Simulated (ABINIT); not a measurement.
# HfC: phonon calculation (part 1 of 2)

System: HfC (2 atoms in the cell).
Method: Kohn-Sham DFT of a periodic cell, LDA, PseudoDojo NC SR LDA v0.4.1 standard, no spin polarisation (ABINIT 10.8.3).

The structure derives from an entry of the Crystallography Open Database.

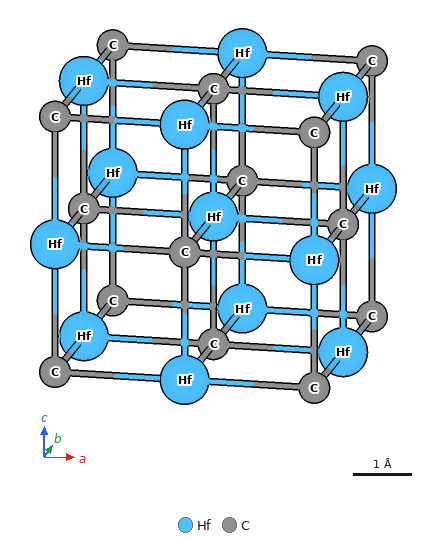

The structure as given in the input (ball-and-stick view of the cell 4 times as large as that of the calculation, set on its symmetry axes, seen slightly off an axis). An atom can appear more than once, as a periodic image. Near neighbours in the periodic cell (some may lie outside the picture): Hf has 6 C at 2.33 Å; C has 6 Hf at 2.33 Å.

### Input
```
# Datasets
ndtset 2

# Pseudopotentials
pp_dirpath "./"
pseudos "Hf.upf, C.upf"

# Structure
acell 3*1.0
rprim
     0.0000000000     4.3936132398     4.3936132398
     4.3936132398     0.0000000000     4.3936132398
     4.3936132398     4.3936132398     0.0000000000
ntypat 2
znucl 72 6
natom 2
typat 1 2
xred
            1/2            1/2            1/2
            0.0            0.0            0.0

# Plane-wave basis
ecut 843.552974 eV

# k points
ngkpt 6 6 6
nshiftk 4
shiftk
     0.5000000000     0.5000000000     0.5000000000
     0.5000000000     0.0000000000     0.0000000000
     0.0000000000     0.5000000000     0.0000000000
     0.0000000000     0.0000000000     0.5000000000

# Exchange and correlation
ixc 7

# Bands and occupations
nband 16
occopt 3
tsmear 0.00183747

# SCF cycle
nstep 80

# Output
prteig 0
prtebands 0
prtwf 0
prtden 0
prtpot 0

# Dataset 1: ground state
kptopt1 1
tolvrs1 1.0e-15
prtwf1 1
tolwfr1 1.0e-14
nbdbuf1 4
nline1 6

# Dataset 2: response at q = 0 to atomic displacements
rfphon2 1
rfatpol2 1 2
rfdir2 1 1 1
getwfk2 1
kptopt2 2
nqpt2 1
qpt2 0.0 0.0 0.0
tolvrs2 1.0e-8
```

### File mrgddb.in
```
merged_DDB
HfC
2
runo_DS1_DDB
runo_DS2_DDB
```

### File anaddb.abi
```
ddb_filepath "merged_DDB"
output_file "anaddb.abo"
outdata_prefix "ana"
asr 1
chneut 0
dipdip 0
dieflag 0
enunit 0
eivec 1
nph1l 1
qph1l 0.0 0.0 0.0 1.0
```

Hardware: 1 thread of Intel Xeon (Granite Rapids), 128 GiB of memory available, shared host.

Run as:
```bash
abinit run.abi > log 2>&1
mrgddb < mrgddb.in > mrgddb.log 2>&1
anaddb anaddb.abi > anaddb.log 2>&1
```

### Output
```
.Version 10.8.3 of ABINIT
 DATASET    1 : space group Fm -3 m (#225); Bravais cF (face-center cubic)
================================================================================
 Values of the parameters that define the memory need for DATASET  1.
     intxc =       0    ionmov =       0      iscf =       7    lmnmax =       8
     lnmax =       8     mgfft =      32  mpssoang =       4    mqgrid =    3001
     natom =       2  nloc_mem =       1    nspden =       1   nspinor =       1
    nsppol =       1      nsym =      48    n1xccc =    2501    ntypat =       2
    occopt =       3   xclevel =       1
       mpw =        1407          nfft =       32768          nkpt =          28
================================================================================
================================================================================

 DATASET    2 : space group Fm -3 m (#225); Bravais cF (face-center cubic)
================================================================================
 Values of the parameters that define the memory need for DATASET  2 (RF).
     intxc =       0      iscf =       7    lmnmax =       8     lnmax =       8
     mgfft =      32  mpssoang =       4    mqgrid =    3001     natom =       2
  nloc_mem =       1    nspden =       1   nspinor =       1    nsppol =       1
      nsym =      48    n1xccc =    2501    ntypat =       2    occopt =       3
   xclevel =       1
      nfft =       32768          nkpt =         432
================================================================================
================================================================================

--------------------------------------------------------------------------------
------------- Echo of variables that govern the present computation ------------
--------------------------------------------------------------------------------
 -outvars: echo values of preprocessed input variables --------
            acell      1.0000000000E+00  1.0000000000E+00  1.0000000000E+00 Bohr
              amu      1.78490000E+02  1.20110000E+01
             ecut      3.10000000E+01 Hartree
           getwfk1          0
           getwfk2          1
              ixc           7
           jdtset        1    2
                       outvar_i_n : Printing only first  50 k-points.
           kptopt1          1
           kptopt2          2
         kptrlatt        6   -6    6     -6    6    6     -6   -6    6
          kptrlen      5.27233589E+01
            natom           2
            nband1         16
            nband2         16
           nbdbuf1          4
           nbdbuf2          2
           ndtset           2
            ngfft          32      32      32
             nkpt1         28
             nkpt2        432
            nline1          6
            nline2          4
             nqpt1          0
             nqpt2          1
            nstep          80
             nsym          48
           ntypat           2
                       prtocc : prtvol=0, do not print more k-points.
           occopt           3
        optdriver1          0
        optdriver2          1
           prtden           0
        prtebands           0
           prteig           0
            prtwf1          1
            prtwf2          0
           rfphon1          0
           rfphon2          1
            rprim      0.0000000000E+00  4.3936132398E+00  4.3936132398E+00
                       4.3936132398E+00  0.0000000000E+00  4.3936132398E+00
                       4.3936132398E+00  4.3936132398E+00  0.0000000000E+00
           shiftk      5.00000000E-01  5.00000000E-01  5.00000000E-01
          spgroup         225
           tolvrs1     1.00000000E-15
           tolvrs2     1.00000000E-08
           tolwfr1     1.00000000E-14
           tolwfr2     0.00000000E+00
           tsmear      1.83747000E-03 Hartree
            typat      1  2
                       outvars : Printing only first  50 k-points.
           xangst      2.3249999984E+00  2.3249999984E+00  2.3249999984E+00
                       0.0000000000E+00  0.0000000000E+00  0.0000000000E+00
            xcart      4.3936132398E+00  4.3936132398E+00  4.3936132398E+00
                       0.0000000000E+00  0.0000000000E+00  0.0000000000E+00
             xred      5.0000000000E-01  5.0000000000E-01  5.0000000000E-01
                       0.0000000000E+00  0.0000000000E+00  0.0000000000E+00
            znucl       72.00000    6.00000

================================================================================

 chkinp: Checking input parameters for consistency, jdtset=   1.

 chkinp: Checking input parameters for consistency, jdtset=   2.

================================================================================
== DATASET  1 ==================================================================

--- !DatasetInfo
iteration_state: {dtset: 1, }
dimensions: {natom: 2, nkpt: 28, mband: 16, nsppol: 1, nspinor: 1, nspden: 1, mpw: 1407, }
cutoff_energies: {ecut:  31.0, pawecutdg:  -1.0, }
electrons: {nelect:   1.60000000E+01, charge:   0.00000000E+00, occopt:   3.00000000E+00, tsmear:   1.83747000E-03, }
meta: {optdriver: 0, ionmov: 0, optcell: 0, iscf: 7, paral_kgb: 0, }
...

 Exchange-correlation functional for the present dataset will be:
  LDA: Perdew-Wang 92 LSD fit to Ceperley-Alder data - ixc=7
  J.P.Perdew and Y.Wang, PRB 45, 13244 (1992)

 Real(R)+Recip(G) space primitive vectors, cartesian coordinates (Bohr,Bohr^-1):
 R(1)=  0.0000000  4.3936132  4.3936132  G(1)= -0.1138016  0.1138016  0.1138016
 R(2)=  4.3936132  0.0000000  4.3936132  G(2)=  0.1138016 -0.1138016  0.1138016
 R(3)=  4.3936132  4.3936132  0.0000000  G(3)=  0.1138016  0.1138016 -0.1138016
 Unit cell volume ucvol=  1.6962719E+02 bohr^3
 Angles (23,13,12)=  6.00000000E+01  6.00000000E+01  6.00000000E+01 degrees

 getcut: wavevector=  0.0000  0.0000  0.0000  ngfft=  32  32  32
         ecut(hartree)=     31.000   => boxcut(ratio)=   2.05479

--- Pseudopotential description ------------------------------------------------
- pspini: atom type   1  psp file is ./Hf.upf
  72.00000  12.00000  180309                  znucl, zion, pspdat
12 -1012 3 -1 1618                            pspcod,pspxc,lmax,lloc,mmax
     nproj     2     2     2     2

- pspini: atom type   2  psp file is ./C.upf
   6.00000   4.00000  180309                  znucl, zion, pspdat
12 -1012 1 -1 1234                            pspcod,pspxc,lmax,lloc,mmax
     nproj     2     2     0     0

   4.20630866E+02                                ecore*ucvol(ha*bohr**3)
--------------------------------------------------------------------------------

================================================================================

--- !BeginCycle
iteration_state: {dtset: 1, }
solver: {iscf: 7, nstep: 80, nline: 6, wfoptalg: 0, }
tolerances: {tolwfr: 1.00E-14, tolvrs: 1.00E-15, }
...

     iter   Etot(hartree)      deltaE(h)  residm     vres2
 ETOT  1  -62.359678003136    -6.236E+01 5.001E-02 6.197E+02
 ETOT  2  -62.316709191640     4.297E-02 5.147E-05 8.589E+02
 ETOT  3  -62.554576096048    -2.379E-01 3.857E-03 2.825E-01
 ETOT  4  -62.554770814139    -1.947E-04 4.654E-06 1.913E-02
 ETOT  5  -62.554773265565    -2.451E-06 3.978E-07 6.674E-03
 ETOT  6  -62.554775387887    -2.122E-06 3.055E-08 1.544E-04
 ETOT  7  -62.554775436680    -4.879E-08 8.688E-10 3.203E-07
 ETOT  8  -62.554775436737    -5.782E-11 7.154E-13 5.421E-08
 ETOT  9  -62.554775436755    -1.752E-11 3.301E-13 3.996E-10
 ETOT 10  -62.554775436755    -8.527E-14 9.216E-15 5.466E-12
 ETOT 11  -62.554775436754     9.166E-13 9.934E-15 8.260E-13
 ETOT 12  -62.554775436755    -8.740E-13 9.973E-15 4.238E-15
 ETOT 13  -62.554775436755    -9.237E-14 9.994E-15 7.600E-17

 At SCF step   13  max residual=  9.99E-15 < tolwfr=  1.00E-14 AND vres2   =  7.60E-17 < tolvrs=  1.00E-15 =>converged.

 Cartesian components of stress tensor (hartree/bohr^3)
  sigma(1 1)=  5.05781213E-04  sigma(3 2)=  0.00000000E+00
  sigma(2 2)=  5.05781213E-04  sigma(3 1)=  0.00000000E+00
  sigma(3 3)=  5.05781213E-04  sigma(2 1)=  0.00000000E+00

--- !ResultsGS
iteration_state: {dtset: 1, }
comment   : Summary of ground state results
lattice_vectors:
- [  0.0000000,   4.3936132,   4.3936132, ]
- [  4.3936132,   0.0000000,   4.3936132, ]
- [  4.3936132,   4.3936132,   0.0000000, ]
lattice_lengths: [   6.21351,    6.21351,    6.21351, ]
lattice_angles: [ 60.000,  60.000,  60.000, ] # degrees, (23, 13, 12)
lattice_volume:   1.6962719E+02
convergence: {deltae: -9.237E-14, res2:  7.600E-17, residm:  9.994E-15, diffor: null, }
etotal    :  -6.25547754E+01
entropy   :   0.00000000E+00
fermie    :   3.99853747E-01
cartesian_stress_tensor: # hartree/bohr^3
- [  5.05781213E-04,   0.00000000E+00,   0.00000000E+00, ]
- [  0.00000000E+00,   5.05781213E-04,   0.00000000E+00, ]
- [  0.00000000E+00,   0.00000000E+00,   5.05781213E-04, ]
pressure_GPa:  -1.4881E+01
xred      :
- [  5.0000E-01,   5.0000E-01,   5.0000E-01, Hf]
- [  0.0000E+00,   0.0000E+00,   0.0000E+00,  C]
cartesian_forces: # hartree/bohr
- [ -0.00000000E+00,  -0.00000000E+00,  -0.00000000E+00, ]
- [ -0.00000000E+00,  -0.00000000E+00,  -0.00000000E+00, ]
force_length_stats: {min:   0.00000000E+00, max:   0.00000000E+00, mean:   0.00000000E+00, }
...

 Integrated electronic density in atomic spheres:
 ------------------------------------------------
 Atom  Sphere_radius  Integrated_density
    1        2.00000          8.45303803
    2        2.00000          3.87490480
================================================================================
```
